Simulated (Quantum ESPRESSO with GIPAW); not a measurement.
# Solid-state NMR of BAs by GIPAW

Aim: the magnetic shielding of every site in BAs.

Program: Quantum ESPRESSO with GIPAW 8.0dev (patched build). Level of theory: DFT, PBEsol, plane-wave PAW (pslibrary 1.0.0 recipes), scalar-relativistic, GIPAW; a patched development version of the program. Results are calculated unless marked as measured.

### Step 1. The structure

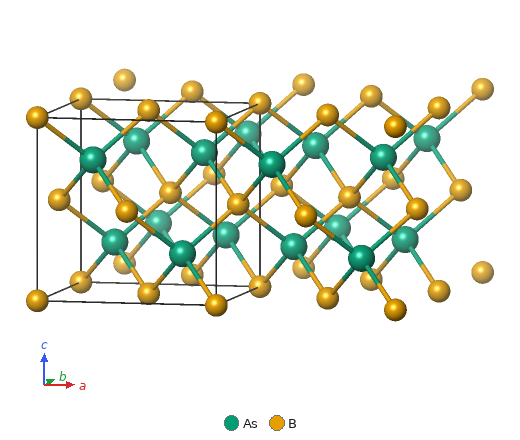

Start, viewed slightly off an axis; arsenic teal, boron orange. 2×2×1 cells are drawn. This picture shows the conventional cell, with its axes. Bonds to atoms that aren't drawn are left out. Some periodic images of atoms are drawn too.

The cell is an entry of the Crystallography Open Database; it need not be the form that is stable at ambient conditions.

### Step 2. The SCF step

The shielding is a linear response of the occupied states, which this run provides. It is converged far beyond what an energy needs, since the response uses the wavefunctions themselves. No empty states are asked for: the response is solved without them. The mesh has a spacing of 0.19 Å⁻¹ at most. The PAW files were made with ld1.x from the pslibrary 1.0.0 recipes, with GIPAW reconstruction switched on.

File scf.in:

```
&control
  calculation = 'scf'
  prefix = 'x'
  outdir = './tmp/'
  pseudo_dir = './'
/
&system
  ibrav = 0
  nat = 2
  ntyp = 2
  ecutwfc = 55
  ecutrho = 330
  nbnd = 9
/
&electrons
  conv_thr = 1.0d-10
  mixing_beta = 0.7
  electron_maxstep = 100
/
ATOMIC_SPECIES
  As 74.922 As.pbesol-dn-kjpaw_psl.1.0.0-gipaw.UPF
  B 10.810 B.pbesol-n-kjpaw_psl.1.0.0-gipaw.UPF
CELL_PARAMETERS angstrom
  0.00000000 2.38850000 2.38850000
  2.38850000 0.00000000 2.38850000
  2.38850000 2.38850000 0.00000000
ATOMIC_POSITIONS crystal
  As 0.25000000 0.25000000 0.25000000
  B 0.00000000 0.00000000 0.00000000
K_POINTS automatic
  12 12 12 0 0 0
```

Started as:

```bash
mpirun -np 4 pw.x -nk 4 -in scf.in > scf.out
```

What it wrote:

```text
using ibrav=0 with symmetry is DISCOURAGED, use correct ibrav instead

     bravais-lattice index     =            0
     lattice parameter (alat)  =       6.3832  a.u.
     unit-cell volume          =     183.9087 (a.u.)^3
     number of atoms/cell      =            2
     number of atomic types    =            2
     number of electrons       =        18.00
     number of Kohn-Sham states=            9
     kinetic-energy cutoff     =      55.0000  Ry
     charge density cutoff     =     330.0000  Ry
     scf convergence threshold =      1.0E-10
     mixing beta               =       0.7000
     number of iterations used =            8  plain     mixing
     Exchange-correlation= SLA-PW-PSX-PSC
                           (   1   4  10   8   0   0   0)
[...]
As               15.00    74.92200     As( 1.00)
     B                 3.00    10.81000     B ( 1.00)

     24 Sym. Ops. (no inversion) found
[...]
number of k points=    72
[...]
Dense  grid:    18643 G-vectors     FFT dimensions: (  40,  40,  40)

     Smooth grid:    10081 G-vectors     FFT dimensions: (  32,  32,  32)

     Check: negative core charge=   -0.000002

     Initial potential from superposition of free atoms

     starting charge      17.9995, renormalised to      18.0000
     Starting wfcs are   13 randomized atomic wfcs

     Self-consistent Calculation

     iteration #  1     ecut=    55.00 Ry     beta= 0.70
     Davidson diagonalization with overlap
     ethr =  1.00E-02,  avg # of iterations =  2.0

     Threshold (ethr) on eigenvalues was too large:
     Diagonalizing with lowered threshold

     Davidson diagonalization with overlap
     ethr =  7.76E-04,  avg # of iterations =  1.0

     total energy              =    -364.80253529 Ry
     estimated scf accuracy    <       0.14410881 Ry

     iteration #  2     ecut=    55.00 Ry     beta= 0.70
     Davidson diagonalization with overlap
     ethr =  8.01E-04,  avg # of iterations =  2.8

     total energy              =    -364.83613313 Ry
     estimated scf accuracy    <       0.03350377 Ry

     iteration #  3     ecut=    55.00 Ry     beta= 0.70
[...]
total energy              =    -364.84171689 Ry
     estimated scf accuracy    <       0.00047514 Ry

[...]
total energy              =    -364.84192424 Ry
[...]
iteration # 11     ecut=    55.00 Ry     beta= 0.70
     Davidson diagonalization with overlap
     ethr =  1.99E-11,  avg # of iterations =  2.2

     total energy              =    -364.84192424 Ry
     estimated scf accuracy    <          2.0E-10 Ry

     iteration # 12     ecut=    55.00 Ry     beta= 0.70
     Davidson diagonalization with overlap
     ethr =  1.13E-12,  avg # of iterations =  3.4

     End of self-consistent calculation
     [one-electron energies left out]

!    total energy              =    -364.84192424 Ry
     total all-electron energy =     -4568.251064 Ry
     estimated scf accuracy    <          2.7E-12 Ry

     The total energy is the sum of the following terms:
     one-electron contribution =    -160.89968006 Ry
     hartree contribution      =      91.44896109 Ry
     xc contribution           =     -54.76775987 Ry
     ewald contribution        =    -126.84212275 Ry
     one-center paw contrib.   =    -113.78132264 Ry

     convergence has been achieved in  12 iterations
[...]
JOB DONE.
```

Wall time 6.9 s (4 MPI ranks of Arm Neoverse V1, shared host); peak memory 0.39 GiB.

It converged in 12 cycles to an estimated accuracy of 3e-12 Ry, on 72 irreducible k-points.

### Step 3. Shieldings

The job finds the current that a weak uniform field induces (applied as a long wave, q_gipaw) and the field that this current makes at each nucleus. On atoms with p or d valence electrons much of the paramagnetic part arises close to the nucleus, where the PAW partial waves rebuild the true states. pawproj makes the reconstruction use the PAW data sets' own projectors.

File nmr.in:

```
&inputgipaw
  job = 'nmr'
  prefix = 'x'
  tmp_dir = './tmp/'
  restart_mode = 'from_scratch'
  verbosity = 'low'
  q_gipaw = 0.01
  spline_ps = .true.
  conv_threshold = 1.0d-11
  use_nmr_macroscopic_shape = .false.
  pawproj(1) = .true.
  pawproj(2) = .true.
/
```

Started as:

```bash
mpirun -np 4 gipaw.x -in nmr.in > nmr.out
```

What it wrote:

```text
[banner, memory and clock lines left out]
[a note of our patched build left out]

     Parallelizing q-star over 1 images

     IMPORTANT: XC functional enforced from input :
     Exchange-correlation= PBESOL
                           (   1   4  10   8   0   0   0)
     Any further DFT definition will be discarded
     Please, verify this is what you really want

     Check: negative core charge=   -0.000002
[...]
alpha_pv=     71.6540 eV

     spline_ps is .false., expect some extrapolation errors

     q-space interpolation up to    66.00 Rydberg

     GIPAW job: nmr
     NMR macroscopic correction: no
[...]
Computing the magnetic susceptibility     isolve=0    ethr=  0.1000E-10
     Starting from scratch
     k-point #    1 of    72      pool #  1    cpu time:       0.6
[...]
End of magnetic susceptibility calculation

     f-sum rule (1st term):
           -10.1208          0.0000         -0.0000
            -0.0000        -10.1208          0.0000
             0.0000          0.0000        -10.1208

     f-sum rule (2nd term):
             0.0184         -0.0000          0.0000
             0.0000          0.0184          0.0000
             0.0000          0.0000          0.0184

     f-sum rule (should be   -10.0965):
           -10.1024          0.0000         -0.0000
            -0.0000        -10.1024          0.0000
             0.0000          0.0000        -10.1024

[... susceptibilities left out ...]
     Contributions to the NMR chemical shifts: -------------------------------

     Macroscopic shape contribution in ppm:                    0.00
             0.0000          0.0000          0.0000
             0.0000          0.0000          0.0000
             0.0000          0.0000          0.0000

     Core contribution in ppm:

     Atom  1  As  pos: (  0.353553  0.353553  0.353553)  core sigma:        2539.84
     Atom  2  B   pos: (  0.000000  0.000000  0.000000)  core sigma:         164.77

     Bare contribution in ppm:

     Atom  1  As  pos: (  0.353553  0.353553  0.353553)  bare sigma:          35.52
[...]
Atom  2  B   pos: (  0.000000  0.000000  0.000000)  bare sigma:         -31.78
[...]
Diamagnetic contribution in ppm:

     Atom  1  As  pos: (  0.353553  0.353553  0.353553)  dia sigma:         307.12
[...]
Atom  2  B   pos: (  0.000000  0.000000  0.000000)  dia sigma:           3.14
[...]
Paramagnetic contribution in ppm:

     Atom  1  As  pos: (  0.353553  0.353553  0.353553)  para sigma:        -487.11
[...]
Atom  2  B   pos: (  0.000000  0.000000  0.000000)  para sigma:         -27.32
[...]
Paramagnetic US occ-occ contribution in ppm:

     Atom  1  As  pos: (  0.353553  0.353553  0.353553)  para_oo sigma:          -1.96
[...]
Atom  2  B   pos: (  0.000000  0.000000  0.000000)  para_oo sigma:          -0.10
[...]
Paramagnetic US L_R Q_R contribution in ppm:

     Atom  1  As  pos: (  0.353553  0.353553  0.353553)  para_lq sigma:        -910.16
[...]
Atom  2  B   pos: (  0.000000  0.000000  0.000000)  para_lq sigma:          -2.42
[...]
Total NMR chemical shifts in ppm: ---------------------------------------
     (adopting the Simpson convention for anisotropy and asymmetry)-----------

     Atom  1  As  pos: (  0.353553  0.353553  0.353553)  Total sigma:        1483.25
          1483.2470          0.0000         -0.0000
            -0.0000       1483.2470         -0.0000
            -0.0000          0.0000       1483.2470

     As      1    anisotropy:     -0.00    eta:    0.0000
[...]
Atom  2  B   pos: (  0.000000  0.000000  0.000000)  Total sigma:         106.30
           106.2987         -0.0000          0.0000
            -0.0000        106.2987         -0.0000
             0.0000         -0.0000        106.2987

     B       2    anisotropy:     -0.00    eta:    0.0000
[...]
```

It took 75 s on 4 MPI ranks; peak memory 0.24 GiB; 5 min of CPU time.

The f-sum rule is met to 0.0059 of 10.1 (0.06 %). Converged shieldings require that this miss be small, but a small miss does not prove them.

From the symmetric part of each tensor, with principal values σ11 ≤ σ22 ≤ σ33: σ_iso is their mean, the span is σ33 − σ11 and the skew 3(σ_iso − σ22)/span. (gipaw.x prints an anisotropy in another convention.)

```csv
site,atom no.,atoms in cell,σ_iso (ppm),span (ppm),skew
As,1,1,1483,0,-
B,2,1,106.3,0.0,-
```

The macroscopic shape term is switched off. For a spherical sample the valence susceptibility of this run would add about 7 ppm to every site, a rough estimate, since the susceptibility converges slowly and lacks part of the PAW terms. Differences within the crystal don't depend on it, but shieldings of different compounds can't be compared to better than a few ppm without it.

As and B sit on cubic site symmetry, where the tensor must be isotropic.

How the isotropic values are made up (ppm). The core part is that of the free atom's core; bare is the current of the smooth valence states; the last two are what the PAW spheres add to the diamagnetic and the paramagnetic current:

```csv
site,core,bare,"reconstruction, dia","reconstruction, para"
As,2539.8,35.5,307.1,-1399.2
B,164.8,-31.8,3.1,-29.8
```

### Step 4. NMR parameters by site

A shielding is counted from the bare nucleus and a shift from a reference compound, with the opposite sign. Here the reference is a mean over several measured solids, with the slope held at one.

Reference lines, from the same functional and files: 11B: δ = (95.8 − σ), zero at BF3.Et2O, fitted to 4 measured values, from BN, Ca(BH4)2 and LiBH4, with a scatter of 2.2 ppm r.m.s., with σ taken with the shape term of a sphere (6.7 ppm here). Kinds of site that fitted badly were split off after the misses were seen, so the scatter is that of the points kept.

Covalently bonded atoms count as neighbours within 1.18 times the sum of their radii. Otherwise a cation's neighbours lie within 1.2 times its shortest bond (1.3 for large cations, each anion's radius taken off where they differ), and an anion's are the cations that count it.

```csv
site,atom no.,atoms in cell,surroundings,bonds (Å),δ_iso (ppm)
As,1,1,AsB4,2.069,-
B,2,1,BAs4,2.069,-17.1
```

### Step 5. What came out

```json
{
 "11B shift": "-17.1 ppm",
 "75As shielding without shape term": "1483 ppm"
}
```

**Reading.** 11B has one site (BAs4), with isotropic shift -17.1 ppm. No sound run at another cutoff or mesh is at hand, so convergence rests on the f-sum rule and on experience with these files. This build of gipaw.x prints that it is not audited and that its numbers are no references by themselves. It also reports spline_ps as false although the input sets it; why was not traced.

[Banner, clock, file and message-heading lines were taken out of the pw.x and gipaw.x logs.]

[Logs are printed without paths, hosts, clocks, repeated set-up lines and the standing remarks that a program may print on its own settings, such as how far it seeks lower states.]

[Hosts, paths, dates, database ids (printed as entryN), source tags and the programs' standing remarks are cut or masked in the printed files.]

[Where no reference line passes its bar on scatter, no shift is given, so a measured shift of this compound may stand uncompared.]
